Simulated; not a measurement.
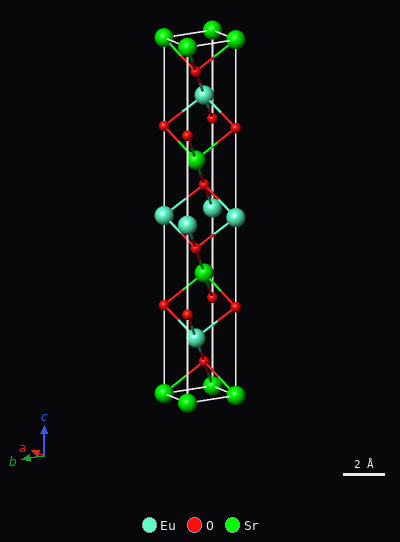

*The structure as given in the input (ball-and-stick view of the cell 3 times as large as that of the calculation, set on its symmetry axes, seen at an oblique angle). An atom can appear more than once, as a periodic image.*

Run report: SrEuO2, single-point calculation

SrEuO2 (R-3m, 4 atoms in the cell), computed with DFT LDA+U, scalar-relativistic, plane waves, PAW, Ueff = 6 eV on Eu f, spin-polarised.

The structure derives from a Materials Project entry. It belongs to a series of runs on one base structure; here: coarse mesh, to find the state of the open shells. Figures and captions count atoms from 1; the log counts them from 0 in places.

**Input**
```yaml
crystal:
  lattice:
    - [1.8074323379, 1.0435215468, 5.923748504]
    - [-1.8074323379, 1.0435215468, 5.923748504]
    - [0.0, -2.0870430936, 5.923748504]
  atoms:
    - { symbol: Eu, position: [0.5, 0.5, 0.5], spin: 7.0 }
    - { symbol: O, position: [0.75170292, 0.75170292, 0.75170292] }
    - { symbol: O, position: [0.24829708, 0.24829708, 0.24829708] }
    - { symbol: Sr, position: [0.0, 0.0, 0.0] }
basis:
  ecutwfc: 420
  ecutrho_ratio: 4
kpoints:
  mp_grid: { grid: [5, 5, 5] }
hamiltonian:
  xc: lda
  hubbard: { sites: [{ species: Eu, l: f, u_eff: 6.0 }] }
scf:
  occupations: { method: gaussian, width: 0.05 }
output:
  forces: true
  stress: true
  eigenvalues: true
  populations: true
  hubbard: { sites: [{ species: Eu, l: f }] }
magnetization:
  spin_polarized: true
```

Hardware: 4 threads of AMD EPYC (Zen 2), 32 GiB of memory available, shared host.

Command:
```bash
dft run input.yaml --threads 4 --pin off --max-ram 9216MiB --backend cpu --events-out ev --progress --plain --runs-dir out
```

**The program's output**
```
basis.fft_grid_basis auto: the FFT boxes are laid along the combinations [[1, 0, -1], [0, 1, -1], [0, 0, 1]] of the cell's own vectors, 3.615, 3.615 and 6.281 Å long. The dense box has 25×25×45 points. Along the cell's own vectors, as sized, it would have 45×45×45, 3.24 times as many. Of the 12 symmetry operations that the crystal satisfies within crystal.symmetry.tolerance (time reversal apart; of a slab, those that keep its plane) the dense box along the cell's own vectors carries 12, and the one as laid loses 8 of those. basis.fft_grid_basis: typed keeps the cell's own vectors: state it where this run's energies or levels are differenced outside the engine with another run's, or held beside a run that keeps those vectors.
Eu: projections on atomic orbitals take those of the free atom [Kr 4d10] 4f7 5s2 5p6 5d0 6s2, of charge +0.00 (hamiltonian.pseudopotentials.projection_atoms); the dataset's partial waves leave at most 1.0e-3 of an orbital's norm unspanned inside its sphere
O: projections on atomic orbitals take those of the free atom [He] 2s2 2p4, of charge +0.00 (hamiltonian.pseudopotentials.projection_atoms); the dataset's partial waves leave at most 1.9e-8 of an orbital's norm unspanned inside its sphere
Sr: projections on atomic orbitals take those of the free atom [Ar 3d10] 4s2 4p6 5s2, of charge +0.00 (hamiltonian.pseudopotentials.projection_atoms); the dataset's partial waves leave at most 2.8e-6 of an orbital's norm unspanned inside its sphere
Engine: dft, x86_64-unknown-linux-gnu
Pseudopotentials: kind: paw
Pseudopotential: Eu, paw, valence charge 17, recommended cutoff 420 eV (normal), Eu.paw
Pseudopotential: O, paw, valence charge 6, recommended cutoff 420 eV (normal), O.paw
Pseudopotential: Sr, paw, valence charge 10, recommended cutoff 420 eV (normal), Sr.paw
Functional definition: SPW92
  exchange = slater_x
  correlation = pw_c
Crystal: 4 atoms, lattice volume = 67.036 Å³
Basis set: ecut = 420 eV, 1297 PW (Γ), FFT grids on a1−a3, a2−a3, a3
Bands: 32, of which v1, the nominal top of the filled ones, is band 20 counted from 1 (19 counted from 0)
Symmetry: 12 space group operations
Space group: R-3m (ITA 166), of the structure as read, at distance tolerance 4.1e-5 Å
Magnetic group: BNS 166.97 (UNI 1327), of the structure as read, at distance tolerance 4.1e-5 Å
k-points: 19 of 125
Non-local potential: Eu, projectors of the file, l = 0: 3, l = 1: 2, l = 2: 2, l = 3: 3
Non-local potential: O, projectors of the file, l = 0: 2, l = 1: 2, l = 2: 1
Non-local potential: Sr, projectors of the file, l = 0: 3, l = 1: 2, l = 2: 2
PAW form: soft (Blöchl's): semilocal exchange-correlation on the pseudo side does not see the compensation charge
PAW frozen core: Eu, regenerated for the run's functional, and the local potential with it (the file was generated under x = pbe(κ = 0.804, μ = 0.2195149727645171), c = pbe(β = 0.06672455060314922))
PAW frozen core: O, regenerated for the run's functional, and the local potential with it (the file was generated under x = pbe(κ = 0.804, μ = 0.2195149727645171), c = pbe(β = 0.06672455060314922))
PAW frozen core: Sr, regenerated for the run's functional, and the local potential with it (the file was generated under x = pbe(κ = 0.804, μ = 0.2195149727645171), c = pbe(β = 0.06672455060314922))
PAW one-centre angular grid: Eu, 590 points (default); XC on 64 Gauss nodes
PAW one-centre angular grid: O, 110 points (default); XC on 64 Gauss nodes
PAW one-centre angular grid: Sr, 110 points (default); XC on 64 Gauss nodes
Initial density: superposition of atomic densities (chi_scale 0.1, normalization cell, long waves kept (reshape's long-wave potential 0.19 eV rms))
Initial wavefunctions: pseudopotential atomic-orbital guess
Functional: x = slater, c = lda
SCF iter   1: F=—  HF=-13126.986140 eV  |F-HF|=—  |Δ(HF+E_count)|=         —  Δρ=4.34e-2 (↑4.34e-2 ↓3.90e-2)  dr2=7.29e0  dr2_m=3.76e-1  M=6.827 μB ∫|m|=6.921 μB  β_m=0.30  ethr=3.10e-3  ⟨swp⟩=8.2  Hψ=7276  notcnv=0  defer=8
preconditioner: auto → Resta (q_TF=auto, 2.493 Å⁻¹)  ε∞=4.0  [insulator: Δε(μ)=0.235 eV  Ē_g=15.600 eV  σ=0.050 eV  W_gap=0.87  n_scr=22 (ndim 8)  ℏωp=26.8 eV  f_vac=0.000  D(μ)=0.29/eV (n_scr^D=0)  ε∞_Penn≈4.0]
spin=Collinear: Resta preconditioning applied to the charge; magnetization (m = ρ↑ − ρ↓) channel mixes plain (no charge-response kernel on spin).
SCF iter   2: F=—  HF=-13126.259082 eV  |F-HF|=—  |Δ(HF+E_count)|=   7.27e-1  Δρ=2.93e-2 (↑2.93e-2 ↓2.48e-2)  dr2=2.76e0  dr2_m=1.93e-1  M=6.943 μB ∫|m|=7.056 μB  β_m=0.53  ethr=3.10e-3  ⟨swp⟩=2.9  Hψ=2346  notcnv=0
SCF iter   3: F=—  HF=-13126.318103 eV  |F-HF|=—  |Δ(HF+E_count)|=   5.90e-2  Δρ=1.95e-2 (↑1.95e-2 ↓1.14e-2)  dr2=4.27e-1  dr2_m=3.48e-2  M=7.000 μB ∫|m|=7.185 μB  β_m=0.55  ethr=3.10e-3  ⟨swp⟩=3.1  Hψ=3231  notcnv=0
SCF iter   4: F=—  HF=-13126.517787 eV  |F-HF|=—  |Δ(HF+E_count)|=   2.00e-1  Δρ=6.51e-3 (↑6.51e-3 ↓4.19e-3)  dr2=6.42e-2  dr2_m=4.23e-3  M=7.000 μB ∫|m|=7.184 μB  β_m=0.70  ethr=1.09e-3  ⟨swp⟩=3.4  Hψ=2617  notcnv=0
SCF iter   5: F=—  HF=-13126.565323 eV  |F-HF|=—  |Δ(HF+E_count)|=   4.75e-2  Δρ=3.93e-3 (↑3.93e-3 ↓1.62e-3)  dr2=2.06e-2  dr2_m=1.64e-3  M=7.000 μB ∫|m|=7.179 μB  β_m=0.58  ethr=1.65e-4  ⟨swp⟩=3.5  Hψ=2325  notcnv=0  defer=1
SCF iter   6: F=—  HF=-13126.559876 eV  |F-HF|=—  |Δ(HF+E_count)|=   5.45e-3  Δρ=1.26e-3 (↑1.26e-3 ↓8.66e-4)  dr2=2.62e-3  dr2_m=1.94e-4  M=7.000 μB ∫|m|=7.179 μB  β_m=0.73  ethr=5.28e-5  ⟨swp⟩=3.8  Hψ=2773  notcnv=0
SCF iter   7: F=—  HF=-13126.563097 eV  |F-HF|=—  |Δ(HF+E_count)|=   3.22e-3  Δρ=9.33e-4 (↑9.33e-4 ↓3.10e-4)  dr2=6.40e-4  dr2_m=1.26e-4  M=7.000 μB ∫|m|=7.179 μB  β_m=0.86  ethr=6.71e-6  ⟨swp⟩=2.5  Hψ=1965  notcnv=0
SCF iter   8: F=—  HF=-13126.563501 eV  |F-HF|=—  |Δ(HF+E_count)|=   4.04e-4  Δρ=2.69e-4 (↑2.69e-4 ↓8.27e-5)  dr2=4.26e-5  dr2_m=1.16e-5  M=7.000 μB ∫|m|=7.181 μB  β_m=0.91  ethr=1.64e-6  ⟨swp⟩=2.6  Hψ=2353  notcnv=0
Initial density: handed on by an earlier stage of this run
iter 1 solved again at ethr=1.52e-7 eV; its pass at ethr=2.56e-6 eV (dr2=5.94e-5 eV) is discarded
SCF iter   1: F=—  HF=-13126.563531 eV  |F-HF|=—  |Δ(HF+E_count)|=         —  Δρ=1.29e-4 (↑1.29e-4 ↓8.04e-5)  dr2=1.67e-5  dr2_m=2.65e-6  M=7.000 μB ∫|m|=7.181 μB  ethr=1.52e-7  ⟨swp⟩=2.3  Hψ=11493  notcnv=0
iteration 1: the SCF starts in the orbital order of the open f shells that the search before it chose, by its bands or by converging an SCF in each of two, with that order's moments; no other order was found more than 0.2 meV higher (one found slightly lower counts as degenerate)
preconditioner: auto → Resta (q_TF=auto, 2.493 Å⁻¹)  ε∞=4.0  [insulator: Δε(μ)=1.038 eV  Ē_g=15.566 eV  σ=0.050 eV  W_gap=1.00  n_scr=22 (ndim 8)  ℏωp=26.8 eV  f_vac=0.000  D(μ)=0.00/eV (n_scr^D=0)  ε∞_Penn≈4.0]
spin=Collinear: Resta preconditioning applied to the charge; magnetization (m = ρ↑ − ρ↓) channel mixes plain (no charge-response kernel on spin).
SCF iter   2: F=—  HF=-13126.563539 eV  |F-HF|=—  |Δ(HF+E_count)|=   7.44e-6  Δρ=5.91e-5 (↑5.91e-5 ↓3.47e-5)  dr2=9.23e-6  dr2_m=3.30e-7  M=7.000 μB ∫|m|=7.182 μB  β_m=0.30  ethr=4.28e-8  ⟨swp⟩=2.2  Hψ=2135  notcnv=0
SCF iter   3: F=—  HF=-13126.563536 eV  |F-HF|=—  |Δ(HF+E_count)|=   2.64e-6  Δρ=1.96e-5 (↑1.96e-5 ↓1.79e-5)  dr2=4.02e-6  dr2_m=3.22e-8  M=7.000 μB ∫|m|=7.182 μB  β_m=0.38  ethr=2.37e-8  ⟨swp⟩=1.5  Hψ=1349  notcnv=0
SCF iter   4: F=—  HF=-13126.563535 eV  |F-HF|=—  |Δ(HF+E_count)|=   1.01e-6  Δρ=1.01e-5 (↑1.01e-5 ↓8.81e-6)  dr2=1.10e-6  dr2_m=1.27e-8  M=7.000 μB ∫|m|=7.182 μB  β_m=0.53  ethr=1.03e-8  ⟨swp⟩=1.0  Hψ=1216  notcnv=0
SCF iter   5: F=-13126.563535 eV  HF=-13126.563535 eV  |F-HF|=3.52e-9  |Δ(HF+E_count)|=   3.50e-7  Δρ=3.07e-6 (↑3.07e-6 ↓3.07e-6)  dr2=1.25e-8  dr2_m=5.53e-10  M=7.000 μB ∫|m|=7.182 μB  ethr=2.56e-10  ⟨swp⟩=6.3  Hψ=5960  notcnv=0
SCF 1 converged in 5 iterations: F = -13126.563535 eV  dr2 = 1.25e-8
  greatest PAW one-centre occupation: 1.000 electrons in one spin orbital (limit 2), on the Eu atom at site 0 (counted from 0), in its partial waves of l = 0
SCF converged after 13 iterations (8 of them in the search for the orbital order of the open f shells)
Magnetization: 7.0000 μB (23.0000 up, 16.0000 down)
Absolute magnetization: 7.1817 μB (∫|ρ↑−ρ↓|, with the PAW one-centre terms)
Spin contamination: 0.0093 ħ² per cell (⟨S²⟩ above its minimum at these occupations)
Per-site moments (μB) at R_I (Å): [(6.718981763955076, 1.0484484404792056), (-0.03620821374760807, 1.0484484404792058), (-0.03620821374760768, 1.0484484404792056), (0.009619407166568244, 1.0628961007509854)]
Free energy (F): -13126.563535 eV
Harris-Foulkes:  -13126.563535 eV  (|F-HF|=3.52e-9)
Internal energy: -13126.563535 eV  (E = F + TS)
E sigma→0 (E₀):  -13126.563535 eV
Fermi energy:    11.467361 eV
--- Per-component energies (eV) ---
  E_band       = -17.776794
  E_kinetic    = 948.685869
  E_local      = -3018.027513  (includes V_loc(G=0)·N_el)
  E_nonlocal   = 790.799105
  E_hartree    = 1091.639571
  E_xc         = -495.161955
  E_vxc        = -554.555215  (∫ρ·V_xc dr)
  E_hubbard    = 0.220756  (on-site DFT+U / exact-exchange correction)
  E_vhub       = -20.475289  (the Hubbard potential's part of the band-sum identity)
  E_paw        = -9082.440840  (= ΣΔE_a)
  E_vpaw       = -347.486868  (= ΣTr[D̂ρ^β])
  E_aug_tail   = 0.004911  (compensation charges beyond the density's cutoff)
  E_ewald      = -3363.906306
  E_core_change = 1.622867  (= ΣΔE_core)
  E_smearing   = -0.000000  (= −TS)
  E_closure    = -0.000000  (closes the sum)
  Σ components = -13126.563535   (vs F -13126.563535, Δ=0.00e0)
--- Forces (eV/Å), atoms counted from 1 ---
  atom   1  Eu    -0.00000000     0.00000000     0.00000000
  atom   2  O     -0.00000000    -0.00000000    -0.19716682
  atom   3  O      0.00000000     0.00000000     0.19716682
  atom   4  Sr     0.00000000     0.00000000     0.00000000
  max |Σ_I F_I| component: 5.55e-17 eV/Å
--- Stress (GPa, compression-positive) ---
       -4.008726       0.000000       0.000000
        0.000000      -4.008726      -0.000000
        0.000000      -0.000000      -4.527313
  P = ⅓ Tr σ = -4.1816 GPa (-41.816 kbar)
--- Band table (eV; the first three rows and the last of 38) ---
  k-point 0 ↑: bands = ["-28.0856", "-23.0267", "-8.2245", "-6.6714", "-6.6714", "-5.8213", "-5.5966", "-4.7859", "-4.7859", "-3.7055", "6.5992", "7.7315", "7.7315", "8.5301", "8.5420", "8.5420", "10.1777", "10.3759", "10.3759", "10.5473", "10.9322", "10.9711", "10.9711", "12.6515", "14.6942", "14.7443", "14.7443", "15.3075", "17.0415", "17.0415", "17.4720", "17.5768"]
  k-point 1 ↑: bands = ["-28.0615", "-22.9940", "-7.9631", "-7.3546", "-6.7418", "-5.8997", "-5.6420", "-4.8580", "-4.4407", "-4.0049", "7.1227", "7.6893", "7.8803", "8.1575", "8.3873", "8.4506", "10.2349", "10.3643", "10.3656", "10.4919", "10.6462", "10.7512", "10.8369", "14.0029", "14.0761", "15.1435", "15.6364", "15.8215", "15.9365", "17.6226", "17.8540", "18.0663"]
  k-point 2 ↑: bands = ["-28.0211", "-22.9407", "-8.0598", "-7.3138", "-6.8541", "-6.6218", "-5.3733", "-4.9714", "-4.5779", "-4.1618", "7.3912", "7.5933", "8.1088", "8.1134", "8.2817", "8.4131", "10.2877", "10.2900", "10.3543", "10.4304", "10.4355", "10.5941", "10.7613", "13.4337", "14.2141", "15.8594", "16.3617", "17.6479", "17.7594", "17.9067", "18.6531", "19.1932"]
  k-point 18 ↓: bands = ["-25.1271", "-22.9850", "-6.9745", "-6.7203", "-4.9478", "-4.8643", "-4.7571", "-4.4657", "-3.9282", "-3.5809", "7.3109", "7.5628", "7.9552", "8.6351", "8.6722", "8.7323", "13.5152", "14.7723", "15.2790", "15.7398", "16.6310", "17.5465", "17.6473", "17.6568", "18.6264", "19.5579", "20.0346", "20.1311", "20.6357", "20.9244", "20.9429", "20.9819"]
Occupation matrices written to [file]
--- Löwdin populations: 4 sites ---
  site symbol       q [e]    m [muB]
     0     Eu     16.6765     7.0504
     1      O      6.8813    -0.0414
     2      O      6.8813    -0.0414
     3     Sr      8.2215     0.0037
  spilling = 0.008700 (of n_electrons = 39.000000)
--- Occupation matrices: 1 shell (run DFT+U table (all-electron-ortho-atomic); ε = 7.82e-4) ---
  Eu0 f_4F: site group D3d (-3m)
  Eu0 f_4F up     Tr n = 6.9491  λ = 0.989 0.990 0.990 0.992 0.995 0.996 0.996  [y(3x2-y2) 0.51 (A2u 1.00) A2u(1.00) | 2× z(x2-y2) 0.37 (T1u 0.99) Eu(1.00) | z3 0.51 (T1u 1.00) A2u(1.00) | x(x2-3y2) 1.00 (T2u 1.00) A1u(1.00) | 2× xz2 0.37 (T2u 0.99) Eu(1.00)]
  Eu0 f_4F dn     Tr n = 0.0232  λ = 0.000 0.002 0.002 0.002 0.005 0.005 0.005  [z3 0.55 (A2u 1.00) A2u(1.00) | 3× x(x2-3y2) 0.33 (T2u 1.00) Eu(0.67) | 3× z(x2-y2) 0.27 (T1u 1.00) Eu(0.67)]
  Tr n, λ and their labels are of the run-group-symmetrised matrices; stabiliser: 12 of 24 elements of G0×{1,Θ} (closed), max defect 3.2e-15 at τ = 1.7e-4
```

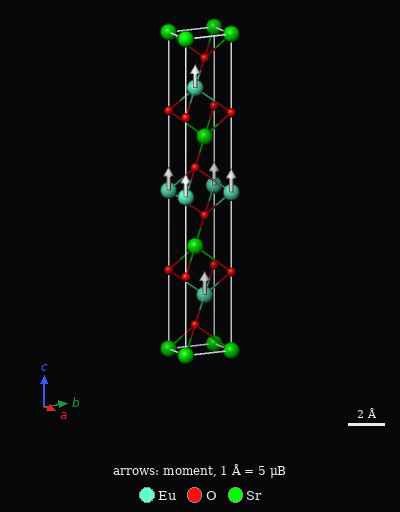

*Magnetic moments of the sites as white arrows (ball-and-stick view of the cell 3 times as large as that of the calculation, set on its symmetry axes, seen slightly off an axis); small moments hardly show. The run is collinear, so the axis drawn is arbitrary.*

Site moments: Eu1 (6.72 μB). They are counted near the atoms and needn't add up to the moment of the cell. Atoms are counted from 1 in the order of the input.

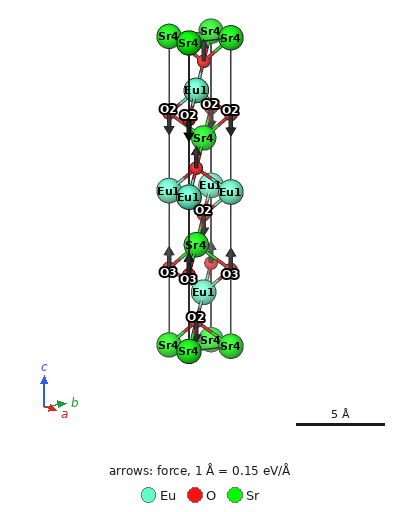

*Forces on the atoms as black arrows (ball-and-stick view of the cell 3 times as large as that of the calculation, set on its symmetry axes, seen slightly off an axis; atoms are numbered from 1 in the order of the input).*

The largest act on O2, O3 (0.20 eV/Å). The geometry is not a stationary point of this energy.

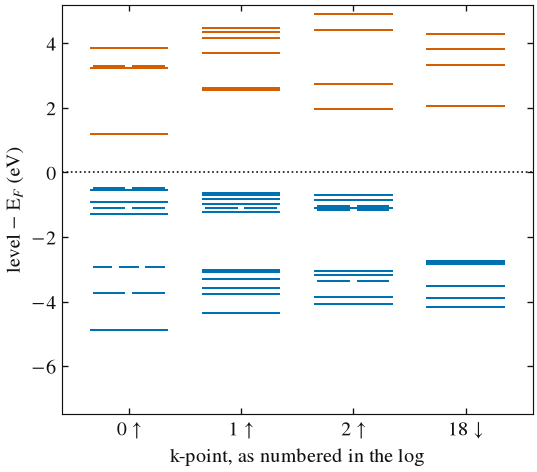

*Kohn–Sham levels near the Fermi level (dotted) at the few k-points that the log prints; levels within 0.02 eV of each other stand side by side.*

Among these points the highest filled and lowest empty levels are 1.68 eV apart; the gap on the full mesh, 1.00 eV, has an edge at a point that isn't printed.

**Key numbers**

```csv
quantity,value
outcome,converged
space group (tolerance 0.01 Å),R-3m (166)
electrons treated,39
free energy,−13126.5635 eV
Fermi energy,11.467 eV
gap on the k-point mesh,1.00 eV
net moment of the cell,7.00 μB
integrated absolute moment,7.18 μB
pressure,−4.18 GPa
largest force (length of the vector),0.197 eV/Å
wall time,4.5 s (CPU time 14 s)
peak memory,0.46 GiB
```

The program warns: the state was not tested for a lower one. DFT+U on an f shell has many self-consistent states, and spin–orbit coupling is left out here.
